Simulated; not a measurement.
**Si₂N (quartet): PBE, BLYP, r2SCAN, B97M-V, PBE0, B3LYP over vertical spin and charge gaps, def2-QZVPP**

How well do these functionals follow the top wave-function level for Si₂N (quartet) over vertical spin and charge gaps?

The runs use an electronic-structure code, Gaussian basis; def2-QZVPP, all electrons in the functionals.

The runs, in order: PBE, BLYP, r2SCAN, B97M-V, PBE0, B3LYP, at charge 0, quartet; charge 0, doublet; charge 0, sextet; charge 1, triplet; charge 1, quintet.

### Step 1. The geometry

The geometry is a PBE0/def2-TZVP stationary point (not a proven minimum).

3 atoms, charge 0, spin multiplicity 4.

Atoms are counted from 1 here; the program's logs count them from 0.

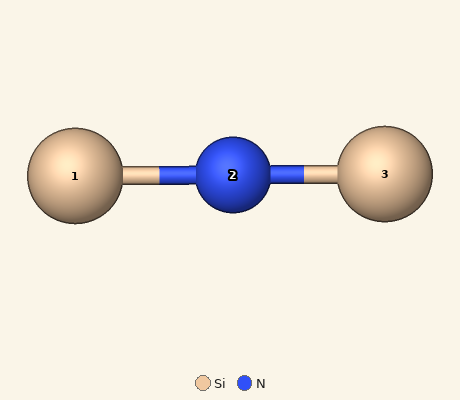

The geometry (silicon light orange, nitrogen blue); atoms are numbered from 1 in the order of the file.

No dispersion term is added; B97M-V holds VV10 nonlocal correlation. B3LYP takes the VWN-RPA correlation.

The geometry shown and the zero of energy belong to the point charge 0, quartet. The yardstick, UCCSD(T), and other wave-function levels (R restricted, U unrestricted, valence and pair active spaces) come from earlier runs.

### Step 2. PBE, charge 0, quartet

in.yaml reads:

```yaml
crystal:
  periodic: [false, false, false]
  atoms:
    - {symbol: Si, position_ang: [0.000000, 0.000000, 1.639800]}
    - {symbol: N, position_ang: [0.000000, 0.000000, -0.021300]}
    - {symbol: Si, position_ang: [0.000000, 0.000000, -1.618500]}
basis:
  gaussian: {orbitals: "def2-QZVPP.json"}
magnetization: {spin_polarized: true, initial_magnetization: 3}
hamiltonian: {xc: {name: PBE}}
output: {orbitals: {seedname: orbitals}}
```

Started as:

```bash
dft run in.yaml --threads 2 --pin off --events-out ev --progress --plain --max-ram 15360MiB --backend cuda --devices 0, --max-vram 18GiB
```

Standard output, shortened:

```text
Functional definition: PBE
  name "PBE"
  cite "Perdew, Burke & Ernzerhof, Phys. Rev. Lett. 77, 3865 (1996) doi:10.1103/PhysRevLett.77.3865"
  parent pbe
[...]
877 factors; their error is unknown
[...]
mean field -17232.96586207 eV, -633.2998145074 hartree, gradient 1.3e-5 eV, S^2 3.772256; 10 other end points of the search recorded, 0 dependent functions left out
reference -17232.96590104 eV, -633.2998159392 hartree; 19, 16 occupied and 178, 181 virtual orbitals, 877 factors
Total energy: -17232.96590104 eV, -633.2998159392 hartree
```

It took 13 s on 1 × H100 (card shared with other runs) with 2 threads of AMD EPYC 7R13, shared host; peak host memory 0.81 GiB.

From the report: ⟨S²⟩ of the determinant 3.772 (pure quartet: 3.75).

### Step 3. PBE, charge 0, doublet

in.yaml: that of step 2 with these lines changed.

```diff
@@ -8,3 +8,3 @@
   gaussian: {orbitals: "def2-QZVPP.json"}
-magnetization: {spin_polarized: true, initial_magnetization: 3}
+magnetization: {spin_polarized: true, initial_magnetization: 1}
 hamiltonian: {xc: {name: PBE}}
```

Launched as before.

Standard output, shortened:

```text
Functional definition: PBE
  name "PBE"
  cite "Perdew, Burke & Ernzerhof, Phys. Rev. Lett. 77, 3865 (1996) doi:10.1103/PhysRevLett.77.3865"
  parent pbe
[...]
877 factors; their error is unknown
[...]
mean field -17235.68633073 eV, -633.3997898864 hartree, gradient 1.5e-5 eV, S^2 0.761273; 3 other end points of the search recorded, 0 dependent functions left out
reference -17235.68636688 eV, -633.3997912149 hartree; 18, 17 occupied and 179, 180 virtual orbitals, 877 factors
Total energy: -17235.68636688 eV, -633.3997912149 hartree
```

It took 3.3 s on 1 × H100 (card shared with other runs) with 2 threads of AMD EPYC 7R13, shared host; peak host memory 0.8 GiB.

From the report: ⟨S²⟩ of the determinant 0.761 (pure doublet: 0.75).

From charge 0, quartet: -62.7 kcal/mol.

### Step 4. PBE, charge 0, sextet

in.yaml: that of step 3 with these lines changed.

```diff
@@ -8,3 +8,3 @@
   gaussian: {orbitals: "def2-QZVPP.json"}
-magnetization: {spin_polarized: true, initial_magnetization: 1}
+magnetization: {spin_polarized: true, initial_magnetization: 5}
 hamiltonian: {xc: {name: PBE}}
```

The command is unchanged.

Standard output, shortened:

```text
Functional definition: PBE
  name "PBE"
  cite "Perdew, Burke & Ernzerhof, Phys. Rev. Lett. 77, 3865 (1996) doi:10.1103/PhysRevLett.77.3865"
  parent pbe
[...]
877 factors; their error is unknown
[...]
mean field -17228.22868731 eV, -633.1257265458 hartree, gradient 8.8e-6 eV, S^2 8.770266; 12 other end points of the search recorded, 0 dependent functions left out
reference -17228.22872521 eV, -633.1257279386 hartree; 20, 15 occupied and 177, 182 virtual orbitals, 877 factors
Total energy: -17228.22872521 eV, -633.1257279386 hartree
```

It took 7.5 s on 1 × H100 (card shared with other runs) with 2 threads of AMD EPYC 7R13, shared host; peak host memory 0.86 GiB.

From the report: ⟨S²⟩ of the determinant 8.770 (pure sextet: 8.75).

From charge 0, quartet: +109.2 kcal/mol.

### Step 5. PBE, charge 1, triplet

in.yaml: that of step 4 with these lines changed.

```diff
@@ -8,3 +8,4 @@
   gaussian: {orbitals: "def2-QZVPP.json"}
-magnetization: {spin_polarized: true, initial_magnetization: 5}
+total_charge: 1
+magnetization: {spin_polarized: true, initial_magnetization: 2}
 hamiltonian: {xc: {name: PBE}}
```

Same command.

Standard output, shortened:

```text
Functional definition: PBE
  name "PBE"
  cite "Perdew, Burke & Ernzerhof, Phys. Rev. Lett. 77, 3865 (1996) doi:10.1103/PhysRevLett.77.3865"
  parent pbe
[...]
877 factors; their error is unknown
[...]
mean field -17226.09549514 eV, -633.0473331796 hartree, gradient 1.4e-5 eV, S^2 2.012065; 10 other end points of the search recorded, 0 dependent functions left out
reference -17226.09553860 eV, -633.0473347765 hartree; 18, 16 occupied and 179, 181 virtual orbitals, 877 factors
Total energy: -17226.09553860 eV, -633.0473347765 hartree
```

Run time: 7 s. Hardware: 1 × H100 (card shared with other runs) with 2 threads of AMD EPYC 7R13, shared host; peak host memory 0.81 GiB.

From the report: ⟨S²⟩ of the determinant 2.012 (pure triplet: 2.00).

From charge 0, quartet: +158.4 kcal/mol.

### Step 6. PBE, charge 1, quintet

in.yaml: that of step 5 with these lines changed.

```diff
@@ -9,3 +9,3 @@
 total_charge: 1
-magnetization: {spin_polarized: true, initial_magnetization: 2}
+magnetization: {spin_polarized: true, initial_magnetization: 4}
 hamiltonian: {xc: {name: PBE}}
```

Same command.

Standard output, shortened:

```text
Functional definition: PBE
  name "PBE"
  cite "Perdew, Burke & Ernzerhof, Phys. Rev. Lett. 77, 3865 (1996) doi:10.1103/PhysRevLett.77.3865"
  parent pbe
[...]
877 factors; their error is unknown
[...]
mean field -17222.46995443 eV, -632.9140970158 hartree, gradient 2.0e-5 eV, S^2 6.043875; 9 other end points of the search recorded, 0 dependent functions left out
reference -17222.47000215 eV, -632.9140987697 hartree; 19, 15 occupied and 178, 182 virtual orbitals, 877 factors
Total energy: -17222.47000215 eV, -632.9140987697 hartree
```

Run time: 8 s. Hardware: 1 × H100 (card shared with other runs) with 2 threads of AMD EPYC 7R13, shared host; peak host memory 0.82 GiB.

From the report: ⟨S²⟩ of the determinant 6.044 (pure quintet: 6.00).

From charge 0, quartet: +242.0 kcal/mol.

### Step 7. BLYP, charge 0, quartet

in.yaml: that of step 6 with these lines changed.

```diff
@@ -8,5 +8,3 @@
   gaussian: {orbitals: "def2-QZVPP.json"}
-total_charge: 1
-magnetization: {spin_polarized: true, initial_magnetization: 4}
-hamiltonian: {xc: {name: PBE}}
-output: {orbitals: {seedname: orbitals}}
+magnetization: {spin_polarized: true, initial_magnetization: 3}
+hamiltonian: {xc: {name: BLYP}}
```

The command is unchanged.

Standard output, shortened:

```text
Functional definition: BLYP
  name "BLYP"
  cite "Becke, Phys. Rev. A 38, 3098 (1988) doi:10.1103/PhysRevA.38.3098"
  cite "Lee, Yang & Parr, Phys. Rev. B 37, 785 (1988) doi:10.1103/PhysRevB.37.785"
[...]
877 factors; their error is unknown
[...]
mean field -17242.65966641 eV, -633.6560552462 hartree, gradient 2.7e-5 eV, S^2 3.764936; 10 other end points of the search recorded, 0 dependent functions left out
reference -17242.65992707 eV, -633.6560648250 hartree; 19, 16 occupied and 178, 181 virtual orbitals, 877 factors
Total energy: -17242.65992707 eV, -633.6560648250 hartree
```

Wall time 13 s (1 × H100 (card shared with other runs) with 2 threads of AMD EPYC 7R13, shared host); peak host memory 0.82 GiB.

From the report: ⟨S²⟩ of the determinant 3.765 (pure quartet: 3.75).

### Step 8. BLYP, charge 0, doublet

in.yaml: that of step 7 with these lines changed.

```diff
@@ -8,3 +8,3 @@
   gaussian: {orbitals: "def2-QZVPP.json"}
-magnetization: {spin_polarized: true, initial_magnetization: 3}
+magnetization: {spin_polarized: true, initial_magnetization: 1}
 hamiltonian: {xc: {name: BLYP}}
```

Launched as before.

Standard output, shortened:

```text
Functional definition: BLYP
  name "BLYP"
  cite "Becke, Phys. Rev. A 38, 3098 (1988) doi:10.1103/PhysRevA.38.3098"
  cite "Lee, Yang & Parr, Phys. Rev. B 37, 785 (1988) doi:10.1103/PhysRevB.37.785"
[...]
877 factors; their error is unknown
[...]
mean field -17245.56772448 eV, -633.7629244089 hartree, gradient 8.9e-5 eV, S^2 0.757969; 3 other end points of the search recorded, 0 dependent functions left out
reference -17245.56798465 eV, -633.7629339701 hartree; 18, 17 occupied and 179, 180 virtual orbitals, 877 factors
Total energy: -17245.56798465 eV, -633.7629339701 hartree
```

Wall time 3.4 s (1 × H100 (card shared with other runs) with 2 threads of AMD EPYC 7R13, shared host); peak host memory 0.8 GiB.

From the report: ⟨S²⟩ of the determinant 0.758 (pure doublet: 0.75).

From charge 0, quartet: -67.1 kcal/mol.

### Step 9. BLYP, charge 0, sextet

in.yaml: that of step 8 with these lines changed.

```diff
@@ -8,3 +8,3 @@
   gaussian: {orbitals: "def2-QZVPP.json"}
-magnetization: {spin_polarized: true, initial_magnetization: 1}
+magnetization: {spin_polarized: true, initial_magnetization: 5}
 hamiltonian: {xc: {name: BLYP}}
```

The command is unchanged.

Standard output, shortened:

```text
Functional definition: BLYP
  name "BLYP"
  cite "Becke, Phys. Rev. A 38, 3098 (1988) doi:10.1103/PhysRevA.38.3098"
  cite "Lee, Yang & Parr, Phys. Rev. B 37, 785 (1988) doi:10.1103/PhysRevB.37.785"
[...]
877 factors; their error is unknown
[...]
mean field -17237.67363436 eV, -633.4728219481 hartree, gradient 6.3e-6 eV, S^2 8.757441; 12 other end points of the search recorded, 0 dependent functions left out
reference -17237.67389124 eV, -633.4728313882 hartree; 20, 15 occupied and 177, 182 virtual orbitals, 877 factors
Total energy: -17237.67389124 eV, -633.4728313882 hartree
```

It took 13 s on 1 × H100 (card shared with other runs) with 2 threads of AMD EPYC 7R13, shared host; peak host memory 0.85 GiB.

From the report: ⟨S²⟩ of the determinant 8.757 (pure sextet: 8.75).

From charge 0, quartet: +115.0 kcal/mol.

### Step 10. BLYP, charge 1, triplet

in.yaml: that of step 9 with these lines changed.

```diff
@@ -8,3 +8,4 @@
   gaussian: {orbitals: "def2-QZVPP.json"}
-magnetization: {spin_polarized: true, initial_magnetization: 5}
+total_charge: 1
+magnetization: {spin_polarized: true, initial_magnetization: 2}
 hamiltonian: {xc: {name: BLYP}}
```

Same command.

Standard output, shortened:

```text
Functional definition: BLYP
  name "BLYP"
  cite "Becke, Phys. Rev. A 38, 3098 (1988) doi:10.1103/PhysRevA.38.3098"
  cite "Lee, Yang & Parr, Phys. Rev. B 37, 785 (1988) doi:10.1103/PhysRevB.37.785"
[...]
877 factors; their error is unknown
[...]
mean field -17236.07759577 eV, -633.4141686116 hartree, gradient 2.2e-5 eV, S^2 2.008532; 11 other end points of the search recorded, 0 dependent functions left out
reference -17236.07788247 eV, -633.4141791476 hartree; 18, 16 occupied and 179, 181 virtual orbitals, 877 factors
Total energy: -17236.07788247 eV, -633.4141791476 hartree
```

Run time: 4.9 s. Hardware: 1 × H100 (card shared with other runs) with 2 threads of AMD EPYC 7R13, shared host; peak host memory 0.83 GiB.

From the report: ⟨S²⟩ of the determinant 2.009 (pure triplet: 2.00).

From charge 0, quartet: +151.8 kcal/mol.

### Step 11. BLYP, charge 1, quintet

in.yaml: that of step 10 with these lines changed.

```diff
@@ -9,3 +9,3 @@
 total_charge: 1
-magnetization: {spin_polarized: true, initial_magnetization: 2}
+magnetization: {spin_polarized: true, initial_magnetization: 4}
 hamiltonian: {xc: {name: BLYP}}
```

The command is unchanged.

Standard output, shortened:

```text
Functional definition: BLYP
  name "BLYP"
  cite "Becke, Phys. Rev. A 38, 3098 (1988) doi:10.1103/PhysRevA.38.3098"
  cite "Lee, Yang & Parr, Phys. Rev. B 37, 785 (1988) doi:10.1103/PhysRevB.37.785"
[...]
877 factors; their error is unknown
[...]
mean field -17232.06182162 eV, -633.2665916336 hartree, gradient 1.3e-6 eV, S^2 6.027999; 9 other end points of the search recorded, 0 dependent functions left out
reference -17232.06211081 eV, -633.2666022610 hartree; 19, 15 occupied and 178, 182 virtual orbitals, 877 factors
Total energy: -17232.06211081 eV, -633.2666022610 hartree
```

Run time: 6 s. Hardware: 1 × H100 (card shared with other runs) with 2 threads of AMD EPYC 7R13, shared host; peak host memory 0.85 GiB.

From the report: ⟨S²⟩ of the determinant 6.028 (pure quintet: 6.00).

From charge 0, quartet: +244.4 kcal/mol.

### Step 12. r2SCAN, charge 0, quartet

in.yaml: that of step 11 with these lines changed.

```diff
@@ -8,4 +8,3 @@
   gaussian: {orbitals: "def2-QZVPP.json"}
-total_charge: 1
-magnetization: {spin_polarized: true, initial_magnetization: 4}
-hamiltonian: {xc: {name: BLYP}}
+magnetization: {spin_polarized: true, initial_magnetization: 3}
+hamiltonian: {xc: {name: r2SCAN}}
```

Same command.

Standard output, shortened:

```text
Functional definition: r2SCAN
  name "r2SCAN"
  cite "Furness, Kaplan, Ning, Perdew & Sun, J. Phys. Chem. Lett. 11, 8208 (2020) doi:10.1021/acs.jpclett.0c02405"
  cite "Furness, Kaplan, Ning, Perdew & Sun, J. Phys. Chem. Lett. 11, 9248 (2020) doi:10.1021/acs.jpclett.0c03077"
  parent r2scan
[...]
877 factors; their error is unknown
[...]
mean field -17240.21239080 eV, -633.5661195261 hartree, gradient 2.1e-5 eV, S^2 3.783272; 2 other end points of the search recorded, 0 dependent functions left out
reference -17240.21240838 eV, -633.5661201724 hartree; 19, 16 occupied and 178, 181 virtual orbitals, 877 factors
Total energy: -17240.21240838 eV, -633.5661201724 hartree
```

Wall time 7 s (1 × H100 (card shared with other runs) with 2 threads of AMD EPYC 7R13, shared host); peak host memory 0.84 GiB.

From the report: ⟨S²⟩ of the determinant 3.783 (pure quartet: 3.75).

### Step 13. r2SCAN, charge 0, doublet

in.yaml: that of step 12 with these lines changed.

```diff
@@ -8,3 +8,3 @@
   gaussian: {orbitals: "def2-QZVPP.json"}
-magnetization: {spin_polarized: true, initial_magnetization: 3}
+magnetization: {spin_polarized: true, initial_magnetization: 1}
 hamiltonian: {xc: {name: r2SCAN}}
```

Launched as before.

Standard output, shortened:

```text
Functional definition: r2SCAN
  name "r2SCAN"
  cite "Furness, Kaplan, Ning, Perdew & Sun, J. Phys. Chem. Lett. 11, 8208 (2020) doi:10.1021/acs.jpclett.0c02405"
  cite "Furness, Kaplan, Ning, Perdew & Sun, J. Phys. Chem. Lett. 11, 9248 (2020) doi:10.1021/acs.jpclett.0c03077"
  parent r2scan
[...]
877 factors; their error is unknown
[...]
mean field -17242.85336440 eV, -633.6631735158 hartree, gradient 8.5e-5 eV, S^2 0.776788; 2 other end points of the search recorded, 0 dependent functions left out
reference -17242.85338134 eV, -633.6631741383 hartree; 18, 17 occupied and 179, 180 virtual orbitals, 877 factors
Total energy: -17242.85338134 eV, -633.6631741383 hartree
```

It took 3.3 s on 1 × H100 (card shared with other runs) with 2 threads of AMD EPYC 7R13, shared host; peak host memory 0.83 GiB.

From the report: ⟨S²⟩ of the determinant 0.777 (pure doublet: 0.75).

From charge 0, quartet: -60.9 kcal/mol.

### Step 14. r2SCAN, charge 0, sextet

in.yaml: that of step 13 with these lines changed.

```diff
@@ -8,3 +8,3 @@
   gaussian: {orbitals: "def2-QZVPP.json"}
-magnetization: {spin_polarized: true, initial_magnetization: 1}
+magnetization: {spin_polarized: true, initial_magnetization: 5}
 hamiltonian: {xc: {name: r2SCAN}}
```

The command is unchanged.

Standard output, shortened:

```text
Functional definition: r2SCAN
  name "r2SCAN"
  cite "Furness, Kaplan, Ning, Perdew & Sun, J. Phys. Chem. Lett. 11, 8208 (2020) doi:10.1021/acs.jpclett.0c02405"
  cite "Furness, Kaplan, Ning, Perdew & Sun, J. Phys. Chem. Lett. 11, 9248 (2020) doi:10.1021/acs.jpclett.0c03077"
  parent r2scan
[...]
877 factors; their error is unknown
[...]
mean field -17235.96173656 eV, -633.4099108642 hartree, gradient 2.4e-5 eV, S^2 8.798373; 11 other end points of the search recorded, 0 dependent functions left out
reference -17235.96175435 eV, -633.4099115179 hartree; 20, 15 occupied and 177, 182 virtual orbitals, 877 factors
Total energy: -17235.96175435 eV, -633.4099115179 hartree
```

Run time: 6 s. Hardware: 1 × H100 (card shared with other runs) with 2 threads of AMD EPYC 7R13, shared host; peak host memory 0.85 GiB.

From the report: ⟨S²⟩ of the determinant 8.798 (pure sextet: 8.75).

From charge 0, quartet: +98.0 kcal/mol.

### Step 15. r2SCAN, charge 1, triplet

in.yaml: that of step 14 with these lines changed.

```diff
@@ -8,3 +8,4 @@
   gaussian: {orbitals: "def2-QZVPP.json"}
-magnetization: {spin_polarized: true, initial_magnetization: 5}
+total_charge: 1
+magnetization: {spin_polarized: true, initial_magnetization: 2}
 hamiltonian: {xc: {name: r2SCAN}}
```

Same command.

Standard output, shortened:

```text
Functional definition: r2SCAN
  name "r2SCAN"
  cite "Furness, Kaplan, Ning, Perdew & Sun, J. Phys. Chem. Lett. 11, 8208 (2020) doi:10.1021/acs.jpclett.0c02405"
  cite "Furness, Kaplan, Ning, Perdew & Sun, J. Phys. Chem. Lett. 11, 9248 (2020) doi:10.1021/acs.jpclett.0c03077"
  parent r2scan
[...]
877 factors; their error is unknown
[...]
mean field -17233.17765246 eV, -633.3075976607 hartree, gradient 9.5e-6 eV, S^2 2.023585; 10 other end points of the search recorded, 0 dependent functions left out
reference -17233.17767028 eV, -633.3075983153 hartree; 18, 16 occupied and 179, 181 virtual orbitals, 877 factors
Total energy: -17233.17767028 eV, -633.3075983153 hartree
```

It took 7 s on 1 × H100 (card shared with other runs) with 2 threads of AMD EPYC 7R13, shared host; peak host memory 0.86 GiB.

From the report: ⟨S²⟩ of the determinant 2.024 (pure triplet: 2.00).

From charge 0, quartet: +162.2 kcal/mol.

### Step 16. r2SCAN, charge 1, quintet

in.yaml: that of step 15 with these lines changed.

```diff
@@ -9,3 +9,3 @@
 total_charge: 1
-magnetization: {spin_polarized: true, initial_magnetization: 2}
+magnetization: {spin_polarized: true, initial_magnetization: 4}
 hamiltonian: {xc: {name: r2SCAN}}
```

Same command.

Standard output, shortened:

```text
Functional definition: r2SCAN
  name "r2SCAN"
  cite "Furness, Kaplan, Ning, Perdew & Sun, J. Phys. Chem. Lett. 11, 8208 (2020) doi:10.1021/acs.jpclett.0c02405"
  cite "Furness, Kaplan, Ning, Perdew & Sun, J. Phys. Chem. Lett. 11, 9248 (2020) doi:10.1021/acs.jpclett.0c03077"
  parent r2scan
[...]
877 factors; their error is unknown
[...]
mean field -17230.10333581 eV, -633.1946186076 hartree, gradient 6.4e-5 eV, S^2 6.090317; 3 other end points of the search recorded, 0 dependent functions left out
reference -17230.10335536 eV, -633.1946193261 hartree; 19, 15 occupied and 178, 182 virtual orbitals, 877 factors
Total energy: -17230.10335536 eV, -633.1946193261 hartree
```

It took 3.5 s on 1 × H100 (card shared with other runs) with 2 threads of AMD EPYC 7R13, shared host; peak host memory 0.86 GiB.

From the report: ⟨S²⟩ of the determinant 6.090 (pure quintet: 6.00).

From charge 0, quartet: +233.1 kcal/mol.

### Step 17. B97M-V, charge 0, quartet

in.yaml: that of step 16 with these lines changed.

```diff
@@ -8,4 +8,3 @@
   gaussian: {orbitals: "def2-QZVPP.json"}
-total_charge: 1
-magnetization: {spin_polarized: true, initial_magnetization: 4}
-hamiltonian: {xc: {name: r2SCAN}}
+magnetization: {spin_polarized: true, initial_magnetization: 3}
+hamiltonian: {xc: {name: B97M-V}}
```

Launched as before.

Standard output, shortened:

```text
Functional definition: B97M-V
  name "B97M-V"
  cite "Mardirossian & Head-Gordon, J. Chem. Phys. 142, 074111 (2015) doi:10.1063/1.4907719"
  cite "Becke, J. Chem. Phys. 107, 8554 (1997) doi:10.1063/1.475007"
  cite "Vydrov & Van Voorhis, J. Chem. Phys. 133, 244103 (2010) doi:10.1063/1.3521275"
  # Of w^i u^j: cxij and so on, Table III.
[...]
  gx(w, u) = cx00 + cx01*u + cx02*u^2 + (cx10 + cx11*u)*w
[...]
  gos(w, u) = cos00 + cos01*u + cos03*u^3 + cos10*w + cos32*w^3*u^2
[...]
      + integral(e_c_pw_mod_opposite_spin*gos(b97_w_opposite, b97_u_opposite)) + vv10(b, c)
877 factors; their error is unknown
[...]
mean field -17237.90981262 eV, -633.4815013389 hartree, gradient 1.9e-5 eV, S^2 3.779528; 11 other end points of the search recorded, 0 dependent functions left out
reference -17237.90986599 eV, -633.4815033003 hartree; 19, 16 occupied and 178, 181 virtual orbitals, 877 factors
Total energy: -17237.90986599 eV, -633.4815033003 hartree
```

Wall time 17 s (1 × H100 (card shared with other runs) with 2 threads of AMD EPYC 7R13, shared host); peak host memory 0.91 GiB.

From the report: ⟨S²⟩ of the determinant 3.780 (pure quartet: 3.75).

### Step 18. B97M-V, charge 0, doublet

in.yaml: that of step 17 with these lines changed.

```diff
@@ -8,3 +8,3 @@
   gaussian: {orbitals: "def2-QZVPP.json"}
-magnetization: {spin_polarized: true, initial_magnetization: 3}
+magnetization: {spin_polarized: true, initial_magnetization: 1}
 hamiltonian: {xc: {name: B97M-V}}
```

Same command.

Standard output, shortened:

```text
Functional definition: B97M-V
  name "B97M-V"
  cite "Mardirossian & Head-Gordon, J. Chem. Phys. 142, 074111 (2015) doi:10.1063/1.4907719"
  cite "Becke, J. Chem. Phys. 107, 8554 (1997) doi:10.1063/1.475007"
  cite "Vydrov & Van Voorhis, J. Chem. Phys. 133, 244103 (2010) doi:10.1063/1.3521275"
  # Of w^i u^j: cxij and so on, Table III.
[...]
  gx(w, u) = cx00 + cx01*u + cx02*u^2 + (cx10 + cx11*u)*w
[...]
  gos(w, u) = cos00 + cos01*u + cos03*u^3 + cos10*w + cos32*w^3*u^2
[...]
      + integral(e_c_pw_mod_opposite_spin*gos(b97_w_opposite, b97_u_opposite)) + vv10(b, c)
877 factors; their error is unknown
[...]
mean field -17240.87074678 eV, -633.5903136623 hartree, gradient 4.5e-5 eV, S^2 0.766006; 2 other end points of the search recorded, 0 dependent functions left out
reference -17240.87079888 eV, -633.5903155769 hartree; 18, 17 occupied and 179, 180 virtual orbitals, 877 factors
Total energy: -17240.87079888 eV, -633.5903155769 hartree
```

It took 3.4 s on 1 × H100 (card shared with other runs) with 2 threads of AMD EPYC 7R13, shared host; peak host memory 0.88 GiB.

From the report: ⟨S²⟩ of the determinant 0.766 (pure doublet: 0.75).

From charge 0, quartet: -68.3 kcal/mol.

(Continued in part 2 of 2.)
